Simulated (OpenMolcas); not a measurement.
# Multiconfigurational calculation for Pr⁴⁺

- system: Pr⁴⁺, among 8 point charges of −2 e at 2.89 Å, hexagonal bipyramid (D6h), axial distortion 1.17, whose field is part of the energies.
- method: state-averaged SS-CASPT2, IPEA shift 0.25, imaginary shift 0.1 hartree, closed shells 5s 5p correlated, active space 1 electron in the shell 4f, basis ANO-RCC-VDZP, DKH2 scalar Hamiltonian, spin-orbit coupling by RASSI with atomic mean-field integrals (OpenMolcas)

### The input
```
&GATEWAY
Coord
1

Pr 0.0 0.0 0.0
Basis=ANO-RCC-VDZP
Group=XYZ
NoMove
AngMom=0.0 0.0 0.0
AMFI
XField
4 Angstrom 0
2.890000 0.000000 0.000000 -2.000000
1.445000 2.502813 0.000000 -2.000000
1.445000 -2.502813 0.000000 -2.000000
0.000000 0.000000 3.381300 -2.000000
&SEWARD
&RASSCF
FileOrb=start.orb
Symmetry=2
Spin=2
nActEl=1 0 0
Inactive=15 12
Ras2=0 7
CIRoot=7 7 1
SDav=7
CIMx=300
Iter=120 100
PrWF=0.3
OrbListing=Nothing
MaxOrb=0
>>> COPY $Project.JobIph JOB001
&RASSI
NrOfJobIphs=1 7
1 2 3 4 5 6 7
IphNames
JOB001
EJob
SpinOrbit
DIPRint=1.0
SOCoupling=1000.0
Subsets=2
Property=9
'ANGMOM' 1 'ANGMOM' 2 'ANGMOM' 3 'MLTPL  1' 1 'MLTPL  1' 2 'MLTPL  1' 3
'AMFI' 1 'AMFI' 2 'AMFI' 3
SOProperty=3
'ANGMOM' 1 'ANGMOM' 2 'ANGMOM' 3
>>> COPY JOB001 $Project.JobIph
&CASPT2
Multistate=7 1 2 3 4 5 6 7
NoMult
Frozen=14 9
IPEA=0.25
Imaginary=0.1
MaxIter=60
WThr=0.0 0.3 0.05
PrWF=0.5
NoMix
```

The file start.orb holds starting orbitals from an earlier step. A driver script formed the levels outside the program, from RASSI's spin-orbit matrix and the CASPT2 energies (for multi-state variants, the effective Hamiltonian), averaged over the components of each term or state. The log and the time are those of the CASPT2 step.

Hardware: 1 thread of Arm Neoverse V1, 24 GiB of memory available, shared host.

Launched with:
```bash
OMP_NUM_THREADS=1 MOLCAS_MEM=2252 MOLCAS_PROJECT=a pymolcas a.inp > a.log  # once for each step of the input, in one work folder
```

### Log (extracts)
```
--- CASPT2 ---
Orbital specifications:
      -----------------------

      Symmetry species                           1   2
                                                ag  au
      Frozen orbitals                           14   9
      Inactive orbitals                          1   3
      Active orbitals                            0   7
      Secondary orbitals                        21  13
      Deleted orbitals                           0   0
      Number of basis functions                 36  32
Type of calculation                        SS-CASPT2
      Fock operator                              state-specific
      IPEA shift                                 0.25
      Real shift                                 0.00
      Imaginary shift                            0.10
      The input orbitals will be transformed to quasi-canonical
Reference energy:       -9238.4032400263
      E2 (Non-variational):      -0.1645167255
      Shift correction:          -0.0001423654
      E2 (Variational):          -0.1646590909
      Total energy:           -9238.5678991172
      Residual norm:              0.0000002253
      Reference weight:           0.95515
      Contributions to the CASPT2 correlation energy
      Active & Virtual Only:         -0.0000000006
      One Inactive Excited:          -0.0207740184
      Two Inactive Excited:          -0.1437427065
Reference energy:       -9238.4028140309
      E2 (Non-variational):      -0.1647334831
      Shift correction:          -0.0001432128
      E2 (Variational):          -0.1648766959
      Total energy:           -9238.5676907268
      Residual norm:              0.0000002494
      Reference weight:           0.95501
      Contributions to the CASPT2 correlation energy
      Active & Virtual Only:         -0.0000000001
      One Inactive Excited:          -0.0209981278
      Two Inactive Excited:          -0.1437353553
::    CASPT2 Root  1     Total energy:  -9238.56789912
::    CASPT2 Root  2     Total energy:  -9238.56769073
::    CASPT2 Root  3     Total energy:  -9238.56769078
::    CASPT2 Root  4     Total energy:  -9238.56584266
::    CASPT2 Root  5     Total energy:  -9238.56583906
::    CASPT2 Root  6     Total energy:  -9238.56119573
::    CASPT2 Root  7     Total energy:  -9238.56088423
```

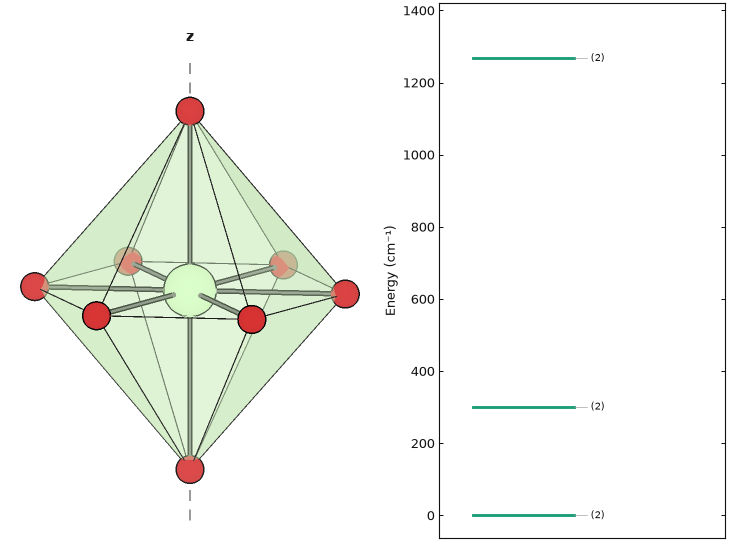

*Pr⁴⁺ (4f) among 8 point charges of −2 e at 2.89 Å, arranged as: hexagonal bipyramid (D6h), axial distortion 1.17, with its levels. Labels give the representation in O, Td, D4 or D3 as the site allows (double group for half-integer spin) where it could be assigned and, in brackets, the degeneracy; spin-free states, where drawn, share the zero of the spin-orbit levels.*

The ground level is a Kramers doublet, 100 % from states of spin multiplicity 2, effective J = 2.50, with |mJ| = 1/2 the largest share (100 %). Its principal g values are 0.87, 2.56 and 2.56, easy-plane. The next level lies at 301 cm⁻¹. The lowest J multiplet spreads over 1,270 cm⁻¹.

### Results in brief

| quantity | value |
| --- | --- |
| outcome | converged |
| energy of the lowest spin-free term | −9238.56790 hartree |
| energy of the lowest spin-orbit level | −9238.57596 hartree |
| CASPT2 correlation energy | −0.1647 hartree |
| largest spread among components of a term | 0.8 cm⁻¹ |
| lowest reference weight | 0.955 |
| wall time | 1.3 s |

### Notes

To bear in mind: point charges have no covalency.
